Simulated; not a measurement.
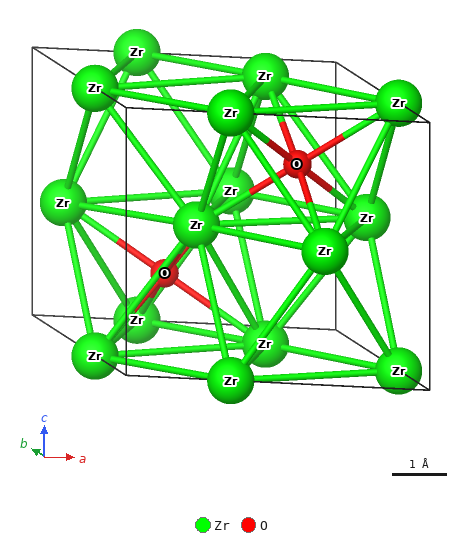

**Figure 1.** The structure as given in the input (ball-and-stick view of the cell of the calculation, seen slightly off an axis). Near neighbours in the crystal (not all of them lie inside the picture): Zr has 2 O at 2.24 to 2.30 Å and 12 Zr at 3.12 to 3.39 Å; O has 6 Zr at 2.24 to 2.30 Å.

**Geometry relaxation, with input and output: Zr₃O (part 1 of 2)**

- system: Zr₃O (8 atoms in the cell)
- method: DFT PBEsol, scalar-relativistic, plane waves, PAW, no spin polarisation

The structure derives from a Materials Project entry. It belongs to a series of runs on one base structure; here: uniaxial strain along a, b, c and atoms relaxed: +4.0 %.

### Input file
```yaml
crystal:
  lattice:
    - [5.8069472486, 0.0, 0.0]
    - [-2.9034736243, 4.7871867282, 0.0]
    - [0.0, 0.0, 5.1044470405]
  atoms:
    - { symbol: Zr, position: [-0.002226253, 0.6614577654, 0.4959281074] }
    - { symbol: Zr, position: [0.002226253, 0.3385422346, -0.0040718926] }
    - { symbol: Zr, position: [0.6632804605, 0.6608141143, 0.0044234443] }
    - { symbol: Zr, position: [0.6552785356, 0.0002401454, 0.4996480554] }
    - { symbol: Zr, position: [0.3367195395, 0.3391858857, 0.5044234443] }
    - { symbol: Zr, position: [0.3447214644, -0.0002401454, -0.0003519446] }
    - { symbol: O, position: [0.6686363846, 0.3369368815, 0.7500003928] }
    - { symbol: O, position: [0.3313636154, 0.6630631185, 0.2500003928] }
basis:
  ecutwfc: 420
kpoints:
  mp_grid: { grid: [6, 6, 8] }
hamiltonian:
  xc: pbesol
scf:
  occupations: { method: gaussian, width: 0.1 }
output:
  forces: true
  stress: true
  eigenvalues: true
relax:
  adjacent_minimum: "off"
  f_tol: 0.008
  max_steps: 40
  cell: { stress_tol: 0.015, fix: [a, angles] }
```

Hardware: 2 threads of AMD EPYC (Zen 3), 32 GiB of memory available, shared host.

Run as:
```bash
dft run input.yaml --threads 2 --pin off --max-ram 5120MiB --backend cpu --events-out ev --progress --plain --runs-dir out
```

### The program's output
```
Engine: dft, x86_64-unknown-linux-gnu
Pseudopotentials: kind: paw
Pseudopotential: Zr, paw, valence charge 12, recommended cutoff 420 eV (normal), Zr.paw
Pseudopotential: O, paw, valence charge 6, recommended cutoff 420 eV (normal), O.paw
Functional definition: PBEsol
  exchange = pbesol_x
  correlation = pbesol_c
Crystal: 8 atoms, lattice volume = 141.898 Å³
Basis set: ecut = 420 eV, 2799 PW (Γ), exchange–correlation on 80×80×72 points (8 copies of the dense FFT grid, shifted against one another)
Bands: 51, of which v1, the nominal top of the filled ones, is band 42 counted from 1 (41 counted from 0)
Symmetry: 2 space group operations
Space group: P21 (ITA 4), of the structure as read, at distance tolerance 5.2e-5 Å
k-points: 100 of 288 (time reversal used)
Non-local potential: Zr, projectors of the file, l = 0: 3, l = 1: 2, l = 2: 2, l = 3: 2
Non-local potential: O, projectors of the file, l = 0: 2, l = 1: 2, l = 2: 1
PAW form: soft (Blöchl's): semilocal exchange-correlation on the pseudo side does not see the compensation charge
PAW frozen core: Zr, regenerated for the run's functional, and the local potential with it (the file was generated under x = pbe(κ = 0.804, μ = 0.2195149727645171), c = pbe(β = 0.06672455060314922))
PAW frozen core: O, regenerated for the run's functional, and the local potential with it (the file was generated under x = pbe(κ = 0.804, μ = 0.2195149727645171), c = pbe(β = 0.06672455060314922))
PAW one-centre angular grid: Zr, 590 points (default); XC on 64 Gauss nodes
PAW one-centre angular grid: O, 110 points (default); XC on 64 Gauss nodes
Initial density: superposition of atomic densities (neutral atoms: chi_scale 0, normalization atom), corrected by the library's trained network
Initial wavefunctions: pseudopotential atomic-orbital guess
Functional: x = pbesol(κ = 0.804, μ = 0.12345679012345678), c = pbesol(β = 0.046)
SCF iter   1: F=—  HF=-25900.079170 eV  |F-HF|=—  |Δ(HF+E_count)|=         —  Δρ=6.82e-3  dr2=6.04e-2  ethr=1.77e-3  ⟨swp⟩=6.0  Hψ=20125  notcnv=0
preconditioner: auto → Kerker (q_TF=auto, 2.500 Å⁻¹)  [metal: Δε(μ)=0.002 eV  Ē_g=4.937 eV  σ=0.100 eV  W_gap=0.01  n_scr=32 (ndim 8)  ℏωp=17.6 eV  f_vac=0.000  D(μ)=6.03/eV (n_scr^D=54)]
SCF iter   2: F=—  HF=-25900.070155 eV  |F-HF|=—  |Δ(HF+E_count)|=   9.02e-3  Δρ=3.52e-3  dr2=2.38e-2  ethr=7.20e-5  ⟨swp⟩=2.0  Hψ=6475  notcnv=0
SCF iter   3: F=—  HF=-25900.065830 eV  |F-HF|=—  |Δ(HF+E_count)|=   4.33e-3  Δρ=1.87e-3  dr2=4.85e-3  ethr=2.83e-5  ⟨swp⟩=2.0  Hψ=6493  notcnv=0
SCF iter   4: F=—  HF=-25900.064684 eV  |F-HF|=—  |Δ(HF+E_count)|=   1.15e-3  Δρ=3.80e-4  dr2=3.36e-4  ethr=5.77e-6  ⟨swp⟩=2.0  Hψ=6694  notcnv=0
SCF iter   5: F=—  HF=-25900.064603 eV  |F-HF|=—  |Δ(HF+E_count)|=   8.10e-5  Δρ=8.39e-5  dr2=1.42e-5  ethr=4.00e-7  ⟨swp⟩=2.5  Hψ=8185  notcnv=0
SCF iter   6: F=—  HF=-25900.064554 eV  |F-HF|=—  |Δ(HF+E_count)|=   4.93e-5  Δρ=3.09e-5  dr2=2.17e-6  ethr=1.69e-8  ⟨swp⟩=2.0  Hψ=6974  notcnv=0
SCF iter   7: F=—  HF=-25900.064554 eV  |F-HF|=—  |Δ(HF+E_count)|=   2.80e-7  Δρ=1.11e-5  dr2=3.34e-7  ethr=2.58e-9  ⟨swp⟩=2.0  Hψ=6186  notcnv=0
SCF iter   8: F=-25900.064554 eV  HF=-25900.064554 eV  |F-HF|=2.30e-9  |Δ(HF+E_count)|=   5.26e-8  Δρ=2.30e-6  dr2=8.04e-9  ethr=1.19e-10  ⟨swp⟩=10.0  Hψ=17642  notcnv=0
SCF 1 converged in 8 iterations: F = -25900.064554 eV  dr2 = 8.04e-9
  greatest PAW one-centre occupation: 0.997 electrons in one spin orbital (limit 2), on the Zr atom at site 5 (counted from 0), in its partial waves of l = 0
relax step   1: F+E_penalty+E_count = -25900.06455356 eV  Δ(F+E_penalty+E_count) = +0.000e0 eV  max|allowed force component| = 1.684e-1 eV/Å  Δτ_max = 0.0000 Å  P = -2.522 GPa  Ω = 141.898 Å³  fix = [a, alpha, beta, gamma]  reactions: a -7.131 GPa; gamma +0.042 GPa/rad  (8 SCF iters, dr2 threshold 1.00e-7 eV, accepted)
Crystal: 8 atoms, lattice volume = 142.130 Å³
Initial density: handed on by an earlier stage of this run
Initial wavefunctions: those handed on with the density
iter 1 solved again at ethr=3.08e-4 eV; its pass at ethr=3.10e-3 eV (dr2=2.59e-1 eV) is discarded
SCF iter   1: F=—  HF=-25900.100726 eV  |F-HF|=—  |Δ(HF+E_count)|=         —  Δρ=7.12e-3  dr2=2.66e-1  ethr=3.08e-4  ⟨swp⟩=1.0  Hψ=21061  notcnv=0
preconditioner: auto → Kerker (q_TF=auto, 2.499 Å⁻¹)  [metal: Δε(μ)=0.018 eV  Ē_g=4.969 eV  σ=0.100 eV  W_gap=0.10  n_scr=32 (ndim 8)  ℏωp=17.6 eV  f_vac=0.000  D(μ)=6.32/eV (n_scr^D=66)]
SCF iter   2: F=—  HF=-25900.065344 eV  |F-HF|=—  |Δ(HF+E_count)|=   3.54e-2  Δρ=3.45e-3  dr2=4.80e-2  ethr=3.08e-4  ⟨swp⟩=1.8  Hψ=5416  notcnv=0
SCF iter   3: F=—  HF=-25900.054419 eV  |F-HF|=—  |Δ(HF+E_count)|=   1.09e-2  Δρ=1.19e-3  dr2=7.18e-3  ethr=5.72e-5  ⟨swp⟩=2.5  Hψ=6332  notcnv=0
SCF iter   4: F=—  HF=-25900.052722 eV  |F-HF|=—  |Δ(HF+E_count)|=   1.70e-3  Δρ=2.92e-4  dr2=1.31e-4  ethr=8.55e-6  ⟨swp⟩=2.0  Hψ=6714  notcnv=0
SCF iter   5: F=—  HF=-25900.052672 eV  |F-HF|=—  |Δ(HF+E_count)|=   4.93e-5  Δρ=1.78e-4  dr2=4.23e-5  ethr=1.56e-7  ⟨swp⟩=2.0  Hψ=6926  notcnv=0
SCF iter   6: F=—  HF=-25900.052664 eV  |F-HF|=—  |Δ(HF+E_count)|=   8.67e-6  Δρ=4.15e-5  dr2=2.71e-6  ethr=5.03e-8  ⟨swp⟩=2.0  Hψ=6399  notcnv=0
SCF iter   7: F=-25900.052663 eV  HF=-25900.052663 eV  |F-HF|=8.77e-8  |Δ(HF+E_count)|=   6.11e-7  Δρ=6.50e-6  dr2=1.29e-7  ethr=9.52e-10  ⟨swp⟩=7.5  Hψ=19489  notcnv=0
SCF 2 converged in 7 iterations: F = -25900.052663 eV  dr2 = 1.29e-7
relax step   2: F+E_penalty+E_count = -25900.05266306 eV  Δ(F+E_penalty+E_count) = +1.189e-2 eV  max|allowed force component| = 3.678e-1 eV/Å  Δτ_max = 0.0687 Å  P = -2.349 GPa  Ω = 142.130 Å³  energy of the carried Pulay correction = -2.626e-4 eV  fix = [a, alpha, beta, gamma]  (7 SCF iters, dr2 threshold 8.00e-7 eV, rejected (line search))
Crystal: 8 atoms, lattice volume = 141.468 Å³
Basis set: ecut = 420 eV, 2791 PW (Γ), exchange–correlation on 80×80×72 points (8 copies of the dense FFT grid, shifted against one another)
iter 1 solved again at ethr=1.08e-4 eV; its pass at ethr=3.10e-3 eV (dr2=9.05e-2 eV) is discarded
SCF iter   1: F=—  HF=-25900.087926 eV  |F-HF|=—  |Δ(HF+E_count)|=         —  Δρ=4.06e-3  dr2=8.92e-2  ethr=1.08e-4  ⟨swp⟩=1.0  Hψ=19372  notcnv=0
preconditioner: auto → Kerker (q_TF=auto, 2.501 Å⁻¹)  [metal: Δε(μ)=0.005 eV  Ē_g=4.941 eV  σ=0.100 eV  W_gap=0.03  n_scr=32 (ndim 8)  ℏωp=17.7 eV  f_vac=0.000  D(μ)=6.28/eV (n_scr^D=66)]
SCF iter   2: F=—  HF=-25900.076083 eV  |F-HF|=—  |Δ(HF+E_count)|=   1.18e-2  Δρ=1.98e-3  dr2=1.76e-2  ethr=1.06e-4  ⟨swp⟩=1.6  Hψ=5300  notcnv=0
SCF iter   3: F=—  HF=-25900.072167 eV  |F-HF|=—  |Δ(HF+E_count)|=   3.92e-3  Δρ=6.91e-4  dr2=2.54e-3  ethr=2.10e-5  ⟨swp⟩=2.1  Hψ=5925  notcnv=0
SCF iter   4: F=—  HF=-25900.071581 eV  |F-HF|=—  |Δ(HF+E_count)|=   5.86e-4  Δρ=2.67e-4  dr2=9.25e-5  ethr=3.03e-6  ⟨swp⟩=2.0  Hψ=6720  notcnv=0
SCF iter   5: F=—  HF=-25900.071525 eV  |F-HF|=—  |Δ(HF+E_count)|=   5.65e-5  Δρ=1.28e-4  dr2=2.98e-5  ethr=1.10e-7  ⟨swp⟩=2.0  Hψ=6883  notcnv=0
SCF iter   6: F=—  HF=-25900.071518 eV  |F-HF|=—  |Δ(HF+E_count)|=   6.48e-6  Δρ=2.25e-5  dr2=1.39e-6  ethr=3.55e-8  ⟨swp⟩=2.0  Hψ=6687  notcnv=0
SCF iter   7: F=—  HF=-25900.071518 eV  |F-HF|=—  |Δ(HF+E_count)|=   1.61e-7  Δρ=3.97e-6  dr2=3.84e-8  ethr=1.65e-9  ⟨swp⟩=2.0  Hψ=6119  notcnv=0
SCF iter   8: F=—  HF=-25900.071518 eV  |F-HF|=—  |Δ(HF+E_count)|=   6.60e-9  Δρ=8.32e-7  dr2=1.09e-9  ethr=4.57e-11  ⟨swp⟩=2.0  Hψ=6719  notcnv=0
SCF iter   9: F=—  HF=-25900.071518 eV  |F-HF|=—  |Δ(HF+E_count)|=  6.55e-11  Δρ=2.41e-7  dr2=2.00e-10  ethr=1.29e-12  ⟨swp⟩=2.0  Hψ=6232  notcnv=0
SCF iter  10: F=—  HF=-25900.071518 eV  |F-HF|=—  |Δ(HF+E_count)|=  2.91e-11  Δρ=9.17e-8  dr2=2.63e-11  ethr=1.00e-12  ⟨swp⟩=1.8  Hψ=5366  notcnv=0
SCF iter  11: F=-25900.071518 eV  HF=-25900.071518 eV  |F-HF|=7.28e-12  |Δ(HF+E_count)|=  3.64e-12  Δρ=2.90e-8  dr2=2.59e-12  ethr=1.00e-12  ⟨swp⟩=5.9  Hψ=19811  notcnv=0
SCF 3 converged in 11 iterations: F = -25900.071518 eV  dr2 = 2.59e-12
relax step   3: F+E_penalty+E_count = -25900.07151842 eV  Δ(F+E_penalty+E_count) = -6.965e-3 eV  max|allowed force component| = 5.158e-2 eV/Å  Δτ_max = 0.0257 Å  P = -2.017 GPa  Ω = 141.468 Å³  energy of the carried Pulay correction = +4.884e-4 eV  fix = [a, alpha, beta, gamma]  reactions: a -6.312 GPa; gamma +0.174 GPa/rad  (11 SCF iters, accepted)
Crystal: 8 atoms, lattice volume = 141.602 Å³
iter 1 solved again at ethr=5.65e-7 eV; its pass at ethr=3.10e-3 eV (dr2=4.75e-4 eV) is discarded
SCF iter   1: F=—  HF=-25900.072166 eV  |F-HF|=—  |Δ(HF+E_count)|=         —  Δρ=4.61e-4  dr2=4.73e-4  ethr=5.65e-7  ⟨swp⟩=2.0  Hψ=19658  notcnv=0
preconditioner: auto → Kerker (q_TF=auto, 2.501 Å⁻¹)  [metal: Δε(μ)=0.005 eV  Ē_g=4.951 eV  σ=0.100 eV  W_gap=0.03  n_scr=32 (ndim 8)  ℏωp=17.7 eV  f_vac=0.000  D(μ)=6.25/eV (n_scr^D=66)]
SCF iter   2: F=—  HF=-25900.072091 eV  |F-HF|=—  |Δ(HF+E_count)|=   7.53e-5  Δρ=2.59e-4  dr2=1.61e-4  ethr=5.64e-7  ⟨swp⟩=1.0  Hψ=5100  notcnv=0
SCF iter   3: F=—  HF=-25900.072010 eV  |F-HF|=—  |Δ(HF+E_count)|=   8.09e-5  Δρ=1.02e-4  dr2=1.97e-5  ethr=1.91e-7  ⟨swp⟩=2.0  Hψ=6718  notcnv=0
SCF iter   4: F=—  HF=-25900.072006 eV  |F-HF|=—  |Δ(HF+E_count)|=   3.99e-6  Δρ=2.74e-5  dr2=9.54e-7  ethr=2.34e-8  ⟨swp⟩=2.0  Hψ=6770  notcnv=0
SCF iter   5: F=—  HF=-25900.072006 eV  |F-HF|=—  |Δ(HF+E_count)|=   1.99e-7  Δρ=9.42e-6  dr2=2.25e-7  ethr=1.98e-10  ⟨swp⟩=5.9  Hψ=18069  notcnv=0
SCF iter   6: F=-25900.072006 eV  HF=-25900.072006 eV  |F-HF|=6.25e-9  |Δ(HF+E_count)|=   4.11e-8  Δρ=2.28e-6  dr2=1.06e-8  ethr=1.98e-10  ⟨swp⟩=3.8  Hψ=13860  notcnv=0
SCF 4 converged in 6 iterations: F = -25900.072006 eV  dr2 = 1.06e-8
relax step   4: F+E_penalty+E_count = -25900.07200566 eV  Δ(F+E_penalty+E_count) = -4.872e-4 eV  max|allowed force component| = 7.994e-3 eV/Å  Δτ_max = 0.0063 Å  P = -2.118 GPa  Ω = 141.602 Å³  energy of the carried Pulay correction = +3.362e-4 eV  fix = [a, alpha, beta, gamma]  reactions: a -6.311 GPa; gamma +0.083 GPa/rad  (6 SCF iters, dr2 threshold 1.66e-7 eV, accepted)
Crystal: 8 atoms, lattice volume = 141.586 Å³
iter 1 solved again at ethr=3.83e-8 eV; its pass at ethr=3.10e-3 eV (dr2=3.22e-5 eV) is discarded
SCF iter   1: F=—  HF=-25900.072085 eV  |F-HF|=—  |Δ(HF+E_count)|=         —  Δρ=9.73e-5  dr2=3.17e-5  ethr=3.83e-8  ⟨swp⟩=1.8  Hψ=18109  notcnv=0
preconditioner: auto → Kerker (q_TF=auto, 2.501 Å⁻¹)  [metal: Δε(μ)=0.005 eV  Ē_g=4.950 eV  σ=0.100 eV  W_gap=0.03  n_scr=32 (ndim 8)  ℏωp=17.7 eV  f_vac=0.000  D(μ)=6.25/eV (n_scr^D=66)]
SCF iter   2: F=—  HF=-25900.072040 eV  |F-HF|=—  |Δ(HF+E_count)|=   4.50e-5  Δρ=4.72e-5  dr2=5.66e-6  ethr=3.78e-8  ⟨swp⟩=1.5  Hψ=5326  notcnv=0
SCF iter   3: F=—  HF=-25900.072039 eV  |F-HF|=—  |Δ(HF+E_count)|=   1.36e-6  Δρ=1.29e-5  dr2=6.03e-7  ethr=6.73e-9  ⟨swp⟩=2.0  Hψ=6527  notcnv=0
SCF iter   4: F=—  HF=-25900.072039 eV  |F-HF|=—  |Δ(HF+E_count)|=   1.40e-7  Δρ=3.56e-6  dr2=1.64e-8  ethr=7.18e-10  ⟨swp⟩=2.0  Hψ=6721  notcnv=0
SCF iter   5: F=—  HF=-25900.072039 eV  |F-HF|=—  |Δ(HF+E_count)|=   1.84e-9  Δρ=2.49e-6  dr2=6.74e-9  ethr=2.79e-12  ⟨swp⟩=4.0  Hψ=18183  notcnv=0
SCF iter   6: F=-25900.072039 eV  HF=-25900.072039 eV  |F-HF|=4.37e-11  |Δ(HF+E_count)|=   1.44e-9  Δρ=4.42e-7  dr2=1.84e-10  ethr=2.79e-12  ⟨swp⟩=2.2  Hψ=16009  notcnv=0
SCF 5 converged in 6 iterations: F = -25900.072039 eV  dr2 = 1.84e-10
relax step   5: F+E_penalty+E_count = -25900.07203883 eV  Δ(F+E_penalty+E_count) = -3.317e-5 eV  max|allowed force component| = 7.454e-4 eV/Å  Δτ_max = 0.0007 Å  P = -2.097 GPa  Ω = 141.586 Å³  energy of the carried Pulay correction = +3.543e-4 eV  fix = [a, alpha, beta, gamma]  reactions: a -6.294 GPa; gamma +0.070 GPa/rad  (6 SCF iters, dr2 threshold 2.34e-9 eV, accepted)
Initial wavefunctions: pseudopotential atomic-orbital guess (no wavefunctions were taken with the density)
iter 1 solved again at ethr=3.44e-7 eV; its pass at ethr=3.10e-3 eV (dr2=2.89e-4 eV) is discarded
SCF iter   1: F=—  HF=-25900.071762 eV  |F-HF|=—  |Δ(HF+E_count)|=         —  Δρ=2.16e-5  dr2=5.49e-8  ethr=3.44e-7  ⟨swp⟩=3.0  Hψ=31026  notcnv=0
eigensolver tolerance schedule: the retry pair's looser diagonalisation over-reported the residual by 5266.48 of it (diagonalisation noise at 1.41 of the residual, at the tolerance the schedule requests for it); recorded, not acted on — ethr = c·dr2/N_el stays at c = 1.0e-1
SCF iter   2: F=—  HF=-25900.071721 eV  |F-HF|=—  |Δ(HF+E_count)|=   4.10e-5  Δρ=1.11e-5  dr2=1.54e-8  ethr=6.53e-11  ⟨swp⟩=3.0  Hψ=11938  notcnv=0
SCF iter   3: F=—  HF=-25900.071721 eV  |F-HF|=—  |Δ(HF+E_count)|=   9.48e-9  Δρ=2.31e-6  dr2=1.59e-9  ethr=1.84e-11  ⟨swp⟩=2.0  Hψ=6010  notcnv=0
SCF iter   4: F=—  HF=-25900.071721 eV  |F-HF|=—  |Δ(HF+E_count)|=  3.78e-10  Δρ=2.81e-7  dr2=5.90e-11  ethr=1.90e-12  ⟨swp⟩=2.0  Hψ=6405  notcnv=0
SCF iter   5: F=—  HF=-25900.071721 eV  |F-HF|=—  |Δ(HF+E_count)|=  2.18e-11  Δρ=1.40e-7  dr2=1.71e-11  ethr=1.00e-12  ⟨swp⟩=6.7  Hψ=20664  notcnv=0
SCF iter   6: F=-25900.071721 eV  HF=-25900.071721 eV  |F-HF|=3.64e-12  |Δ(HF+E_count)|=  3.64e-12  Δρ=2.09e-8  dr2=4.67e-13  ethr=1.00e-12  ⟨swp⟩=5.0  Hψ=19079  notcnv=0
SCF 6 converged in 6 iterations: F = -25900.071721 eV  dr2 = 4.67e-13
relax step   6: F+E_penalty+E_count = -25900.07172115 eV  Δ(F+E_penalty+E_count) = +3.177e-4 eV  max|allowed force component| = 7.495e-4 eV/Å  Δτ_max = 0.0000 Å  P = -2.102 GPa  Ω = 141.586 Å³  fix = [a, alpha, beta, gamma]  reactions: a -6.298 GPa; gamma +0.071 GPa/rad  stress off target by 9.68e-3 GPa on what of the cell is left free  SCF on the basis re-selected at this cell (its energy is not comparable with the rows above)  (6 SCF iters)
```

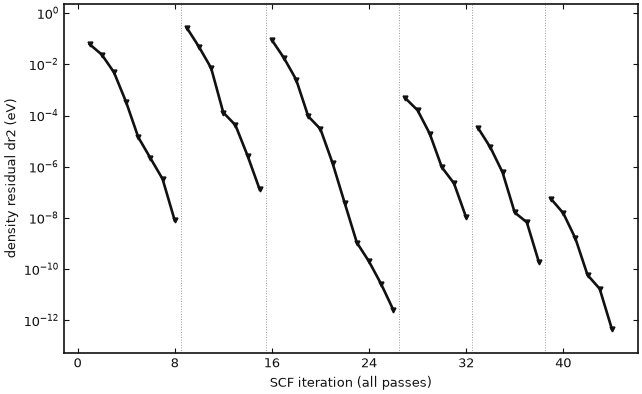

**Figure 2.** Convergence of the self-consistent field: density residual dr2 against the SCF iteration. The dotted lines part the SCF passes of the relaxation: geometry steps, rejected trials and re-solves on a re-selected basis. The 6 passes take 6 to 11 iterations each, 44 in all.

The PBEsol cell relaxation behind this (8 atoms in its input) took 5.6 min of wall time on 2 threads of AMD EPYC 7R43 (Zen 3). The machine was shared with other jobs. The program was a development build.
